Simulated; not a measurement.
# Eu₂BN₂Br: which moments are parallel?

Eu₂BN₂Br, trigonal, space group R3̄m (No. 166). Collinear spins, PBEsol+U. Red arrows stand for moments up, blue ones for moments down; the arrows' direction in space is only a way to draw them. Other atoms are drawn small. Thin lines mark a cell that repeats in the calculation.

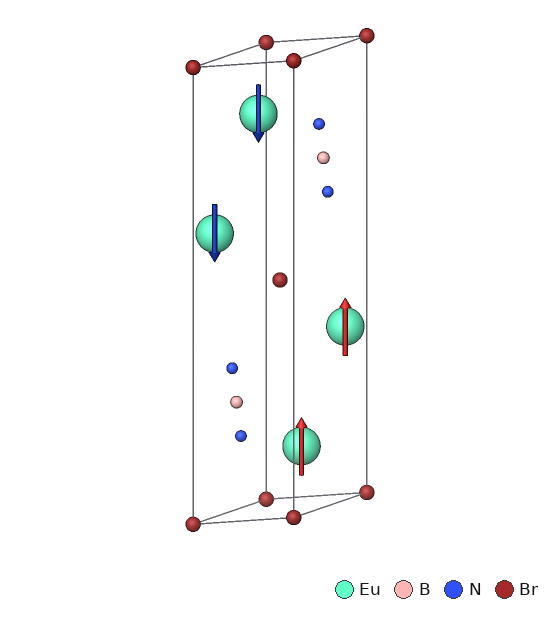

The Eu atoms carry 6.73 μB each, as the program attributes them to the atoms. Counted once each, as many moments point up as down, so the order is antiferromagnetic. Seen from any one Eu atom, all six Eu at 4.06 Å are parallel; all three Eu at 4.95 Å are parallel; all three Eu at 5.12 Å are antiparallel. Whether this order is the lowest in energy takes runs of other orders to tell.

Run time: 93 s on 4 threads of AMD EPYC 7R13 (Zen 3), shared host (SCF, PBEsol+U, spin-polarised, Eu2BBrN2, 12 atoms, k-mesh 5×10×10, cutoff 420 eV).
